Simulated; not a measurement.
# Magnetic order in a calculation of LaCoNi₄

LaCoNi₄, orthorhombic, space group Cmmm (No. 65). Collinear spins, r²SCAN. Arrows show the moments; their direction in space is only a way to draw them. Other atoms are drawn small. Thin lines mark a cell that repeats in the calculation.

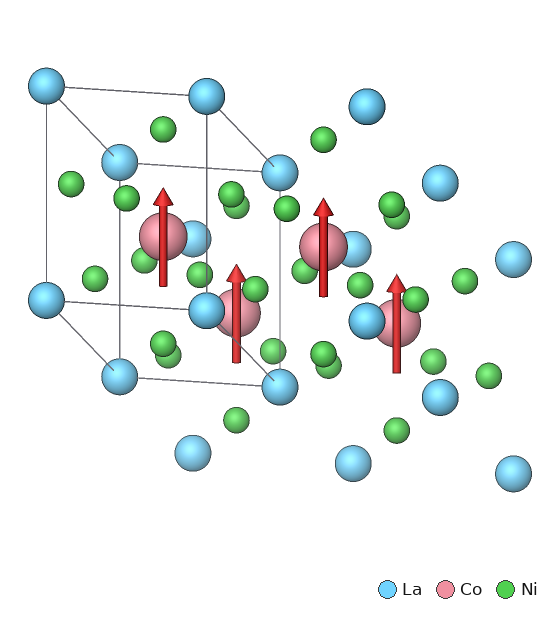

The Co atoms carry 1.89 μB each, as the program attributes them to the atoms. Weaker moments, up to 0.50 μB on Ni and 0.12 μB on La, have no arrow. The cell that ran holds one such atom, so the moments of all Co atoms are parallel by construction. Whether this order is the lowest in energy takes runs of other orders to tell.

Run time: 85 s on 4 threads of Arm Neoverse V2, shared host (SCF, r2SCAN, spin-polarised, LaCoNi4, 6 atoms, k-mesh 8×8×8, cutoff 500 eV).
